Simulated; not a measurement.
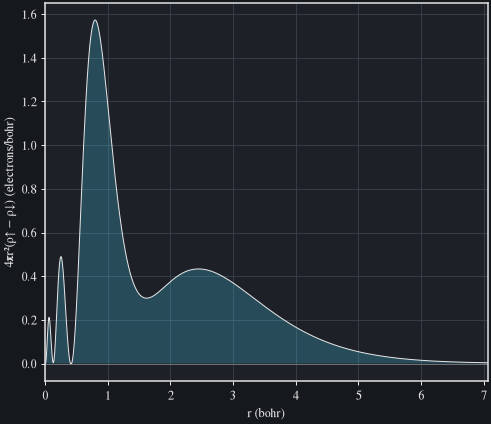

System: the indium ion In⁺, configuration [Ar] 3d10 4s2 4p5 4d10 5s2 5p1 (high spin). The calculation used the in-house radial solver at this level: scalar-relativistic Kohn-Sham, LDA (Slater exchange, Perdew-Wang correlation), spin-polarised, spherical densities, finite nucleus.

```
Z 49
configuration [Ar] 3d10 4s2 4p5 4d10 5s2 5p1
relativity scalar-relativistic
functional lda,pw
spin polarised
nucleus finite rms 4.6156 fm
c 137.035999084
```

The plot shows the radial spin density.

Q: Read the plot.

Answer: The curve integrates to 2 unpaired electrons, held by 4p (+1) and 5p (+1). Its largest value, 1.57 electrons/bohr, lies near r = 0.80 bohr. Regions of the opposite sign are negligible.

Cost: the run behind this took 0.2 s (wall time) on one thread (processor not recorded).
